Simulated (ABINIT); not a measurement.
# BaTe (Fm-3m): G0W0 in ABINIT against the wavefunction cutoff in GW

Aim: move the wavefunction cutoff in GW of a G0W0 run on BaTe (Fm-3m) over a wide range.

Method: PBE and many-body steps on it, plane waves, in ABINIT 10.8.3.

The database entry behind the starting cell differs from later determinations by our own check (about 0.2 % short), so it need not match the best structure at ambient conditions.

## (1) The starting structure

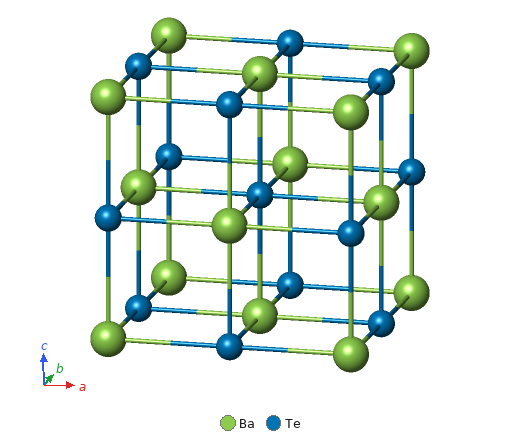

Start, viewed slightly off an axis; barium green, tellurium blue. This picture shows the conventional cell, with its axes. Some periodic images of atoms are drawn too.

The cell and positions come from the Crystallography Open Database and are kept as given unless a step says otherwise. Spin-orbit coupling is left out unless a step names it.

## (2) Screening, 2×2×2 mesh, 48 bands, screening to 106.1 eV

This step: ABINIT 10.8.3; RPA screening on PBE, plane waves, norm-conserving pseudopotentials.

The RPA dielectric matrix is built and inverted for each q.

run.abi reads:

```
acell 3*1.0 Angstrom
rprim 
  -0.000000000000 3.493000000000 3.493000000000
  3.493000000000 -0.000000000000 3.493000000000
  3.493000000000 3.493000000000 -0.000000000000
ntypat 2
znucl 56 52
natom 2
typat 1 2
xred 
  0.000000000000 0.000000000000 0.000000000000
  0.500000000000 0.500000000000 0.500000000000
pp_dirpath "pseudos"
pseudos "Ba.upf, Te.upf"
ecut 34
ngkpt 2 2 2
nshiftk 1
shiftk 0 0 0
kptopt 1
chksymbreak 0
istwfk *1
occopt 1
irdwfk 1
optdriver 3
nband 48
ecuteps 3.9
inclvkb 2
awtr 1
symchi 1
ecutwfn 10.2
indata_prefix "in"
outdata_prefix "out"
tmpdata_prefix "tmp"
```

The run is started by

```bash
$ OMP_NUM_THREADS=1 mpirun -n 4 abinit run.abi > log
```

The log of the run:

```text
.Version 10.8.3 of ABINIT. v10.8.2 released Aug 2026.

 Symmetries : space group Fm -3 m (#225); Bravais cF (face-center cubic)
[... echo of the input left out ...]
== DATASET  1 ==================================================================
-   mpi_nproc: 4, omp_nthreads: 1 (-1 if OMP is not activated)

--- !DatasetInfo
iteration_state: {dtset: 1, }
dimensions: {natom: 2, nkpt: 3, mband: 48, nsppol: 1, nspinor: 1, nspden: 1, mpw: 934, }
cutoff_energies: {ecut:  10.2, pawecutdg:  -1.0, }
electrons: {nelect:   2.60000000E+01, charge:   0.00000000E+00, occopt:   1.00000000E+00, tsmear:   1.00000000E-02, }

 SCREENING: Calculation of the susceptibility and dielectric matrices

 Based on a program developped by R.W. Godby, V. Olevano, G. Onida, and L. Reining.
 Incorporated in ABINIT by V. Olevano, G.-M. Rignanese, and M. Torrent.
.Using double precision arithmetic ; gwpc =  8

[... cell and pseudopotentials left out ...]
--------------------------------------------------------------------------------

 ==== K-mesh for the wavefunctions ====
 Number of points in the irreducible wedge :     3
[... list of points left out ...]
 Together with 48 symmetry operations and time-reversal symmetry
 yields     8 points in the full Brillouin Zone.

 ==== Q-mesh for the screening function ====
 Number of points in the irreducible wedge :     3
[... list of points left out ...]
 Together with 48 symmetry operations and time-reversal symmetry
 yields     8 points in the full Brillouin Zone.

 setmesh: FFT mesh size selected  =    24x   24x   24
          total number of points  =        13824

 vcoul_init : cutoff-mode = AUXILIARY_FUNCTION
 q-points for optical limit:   1
     1)      0.000010    0.000020    0.000030

- screening: taking advantage of time-reversal symmetry
- Maximum band index for partially occupied states nbvw = 13
- Remaining bands to be divided among processors   nbcw = 35
- Number of bands treated by each node ~8

 Number of electrons calculated from density =   24.9360; Expected =   26.0000
 average of density, n =  0.043351
 r_s =    1.7659
 omega_plasma =   20.0843 [eV]

 calculating chi0 at frequencies [eV] :
  1    0.000000E+00    0.000000E+00
  2    0.000000E+00    2.008434E+01

--------------------------------------------------------------------------------
  q-point number  1        q = ( 0.000000, 0.000000, 0.000000) [r.l.u.]
--------------------------------------------------------------------------------
[... chi0 elements left out ...]
 For q-point:  0.000010 0.000020 0.000030
  dielectric constant =  11.8352
  dielectric constant without local fields =  14.2505

  Average fulfillment of the sum rule on Im[epsilon] for q-point    1 :     47.30  [%]
[... wings left out ...]
  q-point number  2        q = ( 0.500000, 0.000000, 0.000000) [r.l.u.]
--------------------------------------------------------------------------------
[... chi0 elements left out ...]
  Average fulfillment of the sum rule on Im[epsilon] for q-point    2 :     59.06  [%]

 [... 1 further q-points ...]
```

Wall time 4.1 s (4 MPI ranks of Arm Neoverse N1, shared host); peak memory 0.2 GiB.

Numbers from this step:

```
ε∞ with local fields, on this mesh, along the program's q direction : 11.84
the same without local fields                                       : 14.25
plasma frequency                                                    : 20.08 eV
plane waves in the screening matrix                                 : 181
```

Local fields lower ε∞ by 17 %. On a Γ-centred mesh this coarse the value itself is usually too large, while a short band sum pulls it down.

## (3) 10.2 Ha

This step: G0W0 on PBE, plane waves, norm-conserving pseudopotentials.

run.abi: that of step 2 with these lines changed.

```diff
@@ -23,8 +23,17 @@
 irdwfk 1
-optdriver 3
+optdriver 4
 nband 48
+gwcalctyp 0
+ecutsigx 10.2
+symsigma 1
+nkptgw 2
+kptgw 
+  0.0000000000 0.0000000000 0.0000000000
+  0.5000000000 0.5000000000 0.0000000000
+bdgw 
+  11 17
+  12 15
 ecuteps 3.9
-inclvkb 2
-awtr 1
-symchi 1
+irdscr 1
+ppmodel 1
 ecutwfn 10.2
```

The log of the run:

```text
.Version 10.8.3 of ABINIT. v10.8.2 released Aug 2026.

 Symmetries : space group Fm -3 m (#225); Bravais cF (face-center cubic)
[... echo of the input left out ...]
== DATASET  1 ==================================================================
-   mpi_nproc: 4, omp_nthreads: 1 (-1 if OMP is not activated)

--- !DatasetInfo
iteration_state: {dtset: 1, }
dimensions: {natom: 2, nkpt: 3, mband: 48, nsppol: 1, nspinor: 1, nspden: 1, mpw: 934, }
cutoff_energies: {ecut:  10.2, pawecutdg:  -1.0, }
electrons: {nelect:   2.60000000E+01, charge:   0.00000000E+00, occopt:   1.00000000E+00, tsmear:   1.00000000E-02, }

 SIGMA: Calculation of the GW corrections

 Based on a program developped by R.W. Godby, V. Olevano, G. Onida, and L. Reining.
 Incorporated in ABINIT by V. Olevano, G.-M. Rignanese, and M. Torrent.
.Using double precision arithmetic ; gwpc =  8

[... cell and pseudopotentials left out ...]
--------------------------------------------------------------------------------

 ==== K-mesh for the wavefunctions ====
 Number of points in the irreducible wedge :     3
[... list of points left out ...]
 Together with 48 symmetry operations and time-reversal symmetry
 yields     8 points in the full Brillouin Zone.

 ==== Q-mesh for screening function ====
 Number of points in the irreducible wedge :     3
[... list of points left out ...]
 Together with 48 symmetry operations and time-reversal symmetry
 yields     8 points in the full Brillouin Zone.

 vcoul_init : cutoff-mode = AUXILIARY_FUNCTION
 q-points for optical limit:   1
     1)      0.000010    0.000020    0.000030
 setmesh: FFT mesh size selected  =    27x   27x   27
          total number of points  =        19683

 Number of electrons calculated from density =   24.9360; Expected =   26.0000
 average of density, n =  0.043351
 r_s =    1.7659
 omega_plasma =   20.0843 [eV]

 === KS Band Gaps ===
  >>>> For spin  1
   Minimum direct gap =   1.9141 [eV], located at k-point      :   0.5000  0.5000  0.0000
   Fundamental gap    =   1.5408 [eV], Top of valence bands at :   0.0000  0.0000  0.0000
                                       Bottom of conduction at :   0.5000  0.5000  0.0000
 SIGMA fundamental parameters:
 PLASMON POLE MODEL  1
 number of plane-waves for SigmaX                  893
 number of plane-waves for SigmaC and W            181
 number of plane-waves for wavefunctions           893
 number of bands                                    48
 number of independent spin polarizations            1
 number of spinorial components                      1
 number of k-points in IBZ                           3
 number of q-points in IBZ                           3
 number of symmetry operations                      48
 number of k-points in BZ                            8
 number of q-points in BZ                            8
 number of frequencies for dSigma/dE                 9
 frequency step for dSigma/dE [eV]                0.25
 number of omega for Sigma on real axis              0
 max omega for Sigma on real axis  [eV]           0.00
 zcut for avoiding poles [eV]                     0.10

 EPSILON^-1 parameters (SCR file):
 dimension of the eps^-1 matrix on file            181
 dimension of the eps^-1 matrix used               181
 number of plane-waves for wavefunctions           893
 number of bands                                    48
 number of q-points in IBZ                           3
 number of frequencies                               2
 number of real frequencies                          1
 number of imag frequencies                          1

 matrix elements of self-energy operator (all in [eV])

 Perturbative Calculation

--- !SelfEnergy_ee
iteration_state: {dtset: 1, }
kpoint     : [   0.000,    0.000,    0.000, ]
spin       : 1
KS_gap     :    2.952
QP_gap     :    4.038
Delta_QP_KS:    1.086
data: !SigmaeeData |
     Band     E0 <VxcDFT>   SigX SigC(E0)      Z dSigC/dE  Sig(E)    E-E0       E
       11   3.636 -11.742 -14.624   2.328   0.803  -0.245 -12.187  -0.444   3.192
       12   3.636 -11.742 -14.624   2.328   0.803  -0.245 -12.187  -0.444   3.192
       13   3.636 -11.742 -14.624   2.328   0.803  -0.245 -12.187  -0.444   3.192
       14   6.588  -8.299  -4.206  -3.315   0.825  -0.212  -7.657   0.642   7.229
       15   6.594  -8.412  -3.978  -3.346   0.814  -0.228  -7.526   0.886   7.480
       16   6.594  -8.412  -3.978  -3.346   0.814  -0.228  -7.526   0.886   7.480
       17   6.594  -8.412  -3.978  -3.346   0.814  -0.228  -7.526   0.886   7.480

--- !SelfEnergy_ee
iteration_state: {dtset: 1, }
kpoint     : [   0.500,    0.500,    0.000, ]
spin       : 1
KS_gap     :    1.914
QP_gap     :    3.017
Delta_QP_KS:    1.103
data: !SigmaeeData |
     Band     E0 <VxcDFT>   SigX SigC(E0)      Z dSigC/dE  Sig(E)    E-E0       E
       12   3.263 -11.441 -14.290   2.287   0.804  -0.244 -11.893  -0.452   2.810
       13   3.263 -11.441 -14.290   2.287   0.804  -0.244 -11.893  -0.452   2.810
       14   5.177  -7.540  -3.580  -3.165   0.819  -0.222  -6.889   0.651   5.828
       15   8.114 -10.324  -5.445  -3.260   0.813  -0.230  -9.008   1.316   9.430

== END DATASET(S) ==============================================================
================================================================================

 -outvars: echo values of variables after computation  --------
           etotal      0.0000000000E+00
            nband          48
             nkpt           3
          spgroup         225
 [... the other variables as echoed above ...]

 Calculation completed.
```

Run time: 4.8 s. Hardware: 4 MPI ranks; peak memory 0.21 GiB; 19 s of CPU time.

Numbers from this step:

- G0W0 gap on the points computed: 2.636 eV
- starting gap on the mesh: 1.541 eV
- k of the valence top: 0, 0, 0
- k of the conduction bottom: 0.5, 0.5, 0
- Z at the valence top: 0.803
- Z at the conduction bottom: 0.819
- least direct G0W0 gap on the computed points: 3.018 eV

## (4) Screening, 2×2×2 mesh, 48 bands, screening to 106.1 eV

This step: RPA screening on PBE, plane waves, norm-conserving pseudopotentials.

run.abi: that of step 3 with these lines changed.

```diff
@@ -23,18 +23,9 @@
 irdwfk 1
-optdriver 4
+optdriver 3
 nband 48
-gwcalctyp 0
-ecutsigx 10.2
-symsigma 1
-nkptgw 2
-kptgw 
-  0.0000000000 0.0000000000 0.0000000000
-  0.5000000000 0.5000000000 0.0000000000
-bdgw 
-  11 17
-  12 15
 ecuteps 3.9
-irdscr 1
-ppmodel 1
-ecutwfn 10.2
+inclvkb 2
+awtr 1
+symchi 1
+ecutwfn 17
 indata_prefix "in"
```

The log of the run:

```text
.Version 10.8.3 of ABINIT. v10.8.2 released Aug 2026.

 Symmetries : space group Fm -3 m (#225); Bravais cF (face-center cubic)
[... echo of the input left out ...]
== DATASET  1 ==================================================================
-   mpi_nproc: 4, omp_nthreads: 1 (-1 if OMP is not activated)

--- !DatasetInfo
iteration_state: {dtset: 1, }
dimensions: {natom: 2, nkpt: 3, mband: 48, nsppol: 1, nspinor: 1, nspden: 1, mpw: 1964, }
cutoff_energies: {ecut:  17.0, pawecutdg:  -1.0, }
electrons: {nelect:   2.60000000E+01, charge:   0.00000000E+00, occopt:   1.00000000E+00, tsmear:   1.00000000E-02, }

 SCREENING: Calculation of the susceptibility and dielectric matrices

 Based on a program developped by R.W. Godby, V. Olevano, G. Onida, and L. Reining.
 Incorporated in ABINIT by V. Olevano, G.-M. Rignanese, and M. Torrent.
.Using double precision arithmetic ; gwpc =  8

[... cell and pseudopotentials left out ...]
--------------------------------------------------------------------------------

 ==== K-mesh for the wavefunctions ====
 Number of points in the irreducible wedge :     3
[... list of points left out ...]
 Together with 48 symmetry operations and time-reversal symmetry
 yields     8 points in the full Brillouin Zone.

 ==== Q-mesh for the screening function ====
 Number of points in the irreducible wedge :     3
[... list of points left out ...]
 Together with 48 symmetry operations and time-reversal symmetry
 yields     8 points in the full Brillouin Zone.

 setmesh: FFT mesh size selected  =    25x   25x   25
          total number of points  =        15625

 vcoul_init : cutoff-mode = AUXILIARY_FUNCTION
 q-points for optical limit:   1
     1)      0.000010    0.000020    0.000030

- screening: taking advantage of time-reversal symmetry
- Maximum band index for partially occupied states nbvw = 13
- Remaining bands to be divided among processors   nbcw = 35
- Number of bands treated by each node ~8

 Number of electrons calculated from density =   25.8915; Expected =   26.0000
 average of density, n =  0.045013
 r_s =    1.7439
 omega_plasma =   20.4655 [eV]

 calculating chi0 at frequencies [eV] :
  1    0.000000E+00    0.000000E+00
  2    0.000000E+00    2.046554E+01

--------------------------------------------------------------------------------
  q-point number  1        q = ( 0.000000, 0.000000, 0.000000) [r.l.u.]
--------------------------------------------------------------------------------
[... chi0 elements left out ...]
 For q-point:  0.000010 0.000020 0.000030
  dielectric constant =  11.8961
  dielectric constant without local fields =  14.3345

  Average fulfillment of the sum rule on Im[epsilon] for q-point    1 :     46.18  [%]
[... wings left out ...]
  q-point number  2        q = ( 0.500000, 0.000000, 0.000000) [r.l.u.]
--------------------------------------------------------------------------------
[... chi0 elements left out ...]
  Average fulfillment of the sum rule on Im[epsilon] for q-point    2 :     56.81  [%]

 [... 1 further q-points ...]
```

Wall time 4.4 s (4 MPI ranks); peak memory 0.21 GiB.

Numbers from this step:

```
ε∞ with local fields, on this mesh, along the program's q direction : 11.90
the same without local fields                                       : 14.33
plasma frequency                                                    : 20.47 eV
plane waves in the screening matrix                                 : 181
```

## (5) 17 Ha

The self-energy is evaluated for the states that the input lists, and the levels follow from it, in one-shot runs by the linearised quasiparticle equation.

This step: G0W0 on PBE, plane waves, norm-conserving pseudopotentials.

run.abi: that of step 4 with these lines changed.

```diff
@@ -23,8 +23,17 @@
 irdwfk 1
-optdriver 3
+optdriver 4
 nband 48
+gwcalctyp 0
+ecutsigx 17
+symsigma 1
+nkptgw 2
+kptgw 
+  0.0000000000 0.0000000000 0.0000000000
+  0.5000000000 0.5000000000 0.0000000000
+bdgw 
+  11 17
+  12 15
 ecuteps 3.9
-inclvkb 2
-awtr 1
-symchi 1
+irdscr 1
+ppmodel 1
 ecutwfn 17
```

The log of the run:

```text
.Version 10.8.3 of ABINIT. v10.8.2 released Aug 2026.

 Symmetries : space group Fm -3 m (#225); Bravais cF (face-center cubic)
[... echo of the input left out ...]
== DATASET  1 ==================================================================
-   mpi_nproc: 4, omp_nthreads: 1 (-1 if OMP is not activated)

--- !DatasetInfo
iteration_state: {dtset: 1, }
dimensions: {natom: 2, nkpt: 3, mband: 48, nsppol: 1, nspinor: 1, nspden: 1, mpw: 1964, }
cutoff_energies: {ecut:  17.0, pawecutdg:  -1.0, }
electrons: {nelect:   2.60000000E+01, charge:   0.00000000E+00, occopt:   1.00000000E+00, tsmear:   1.00000000E-02, }

 SIGMA: Calculation of the GW corrections

 Based on a program developped by R.W. Godby, V. Olevano, G. Onida, and L. Reining.
 Incorporated in ABINIT by V. Olevano, G.-M. Rignanese, and M. Torrent.
.Using double precision arithmetic ; gwpc =  8

[... cell and pseudopotentials left out ...]
--------------------------------------------------------------------------------

 ==== K-mesh for the wavefunctions ====
 Number of points in the irreducible wedge :     3
[... list of points left out ...]
 Together with 48 symmetry operations and time-reversal symmetry
 yields     8 points in the full Brillouin Zone.

 ==== Q-mesh for screening function ====
 Number of points in the irreducible wedge :     3
[... list of points left out ...]
 Together with 48 symmetry operations and time-reversal symmetry
 yields     8 points in the full Brillouin Zone.

 vcoul_init : cutoff-mode = AUXILIARY_FUNCTION
 q-points for optical limit:   1
     1)      0.000010    0.000020    0.000030
 setmesh: FFT mesh size selected  =    36x   36x   36
          total number of points  =        46656

 Number of electrons calculated from density =   25.8915; Expected =   26.0000
[...]
number of omega for Sigma on real axis              0
 max omega for Sigma on real axis  [eV]           0.00
 zcut for avoiding poles [eV]                     0.10

 EPSILON^-1 parameters (SCR file):
 dimension of the eps^-1 matrix on file            181
 dimension of the eps^-1 matrix used               181
 number of plane-waves for wavefunctions          1917
 number of bands                                    48
 number of q-points in IBZ                           3
 number of frequencies                               2
 number of real frequencies                          1
 number of imag frequencies                          1

 matrix elements of self-energy operator (all in [eV])

 Perturbative Calculation

--- !SelfEnergy_ee
iteration_state: {dtset: 1, }
kpoint     : [   0.000,    0.000,    0.000, ]
spin       : 1
KS_gap     :    2.952
QP_gap     :    3.979
Delta_QP_KS:    1.028
data: !SigmaeeData |
     Band     E0 <VxcDFT>   SigX SigC(E0)      Z dSigC/dE  Sig(E)    E-E0       E
       11   3.636 -11.628 -14.565   2.327   0.801  -0.248 -12.116  -0.489   3.147
       12   3.636 -11.628 -14.565   2.327   0.801  -0.248 -12.116  -0.489   3.147
       13   3.636 -11.628 -14.565   2.327   0.801  -0.248 -12.116  -0.489   3.147
[...]
--- !SelfEnergy_ee
iteration_state: {dtset: 1, }
kpoint     : [   0.500,    0.500,    0.000, ]
spin       : 1
KS_gap     :    1.914
QP_gap     :    3.012
Delta_QP_KS:    1.098
data: !SigmaeeData |
     Band     E0 <VxcDFT>   SigX SigC(E0)      Z dSigC/dE  Sig(E)    E-E0       E
[...]
14   5.177  -7.545  -3.626  -3.177   0.819  -0.221  -6.937   0.607   5.784
       15   8.114 -10.421  -5.526  -3.274   0.826  -0.210  -9.081   1.340   9.453

== END DATASET(S) ==============================================================
================================================================================

 -outvars: echo values of variables after computation  --------
           etotal      0.0000000000E+00
            nband          48
             nkpt           3
          spgroup         225
 [... the other variables as echoed above ...]

 Calculation completed.
```

Run time: 5 s. Hardware: 4 MPI ranks; peak memory 0.22 GiB.

This step gave:

| Property | Result |
| --- | --- |
| G0W0 gap on the points computed | 2.637 eV |
| starting gap on the mesh | 1.541 eV |
| k of the valence top | 0, 0, 0 |
| k of the conduction bottom | 0.5, 0.5, 0 |
| Z at the valence top | 0.801 |
| Z at the conduction bottom | 0.819 |
| least direct G0W0 gap on the computed points | 3.012 eV |

The gap on the mesh goes from 1.54 eV to 2.64 eV, a correction of +1.10 eV.

(Continued in part 2 of 2.)

[Paths, hosts, dates, memory and timing lines, banners, echoed tables and standing remarks are left out of the program output.]

[Logs are printed without paths, hosts, clocks, repeated set-up lines and the standing remarks that a program may print on its own settings, such as how far it seeks lower states.]

[Runs of the session that timed out or met a known fault of the program may be left out.]

[Hosts, paths, dates, database ids (printed as entryN), source tags and the programs' standing remarks are cut or masked in the printed files.]

[G0W0 gaps are taken among the corrected bands and points alone; a level outside them can change the order at an edge.]

[Where the unnamed code stands beside ABINIT at settings called matched, ABINIT's density can come from a denser mesh and the files from another edition; pairs whose starting gaps differed by over 0.03 eV were left out, so agreement reads better than it is.]
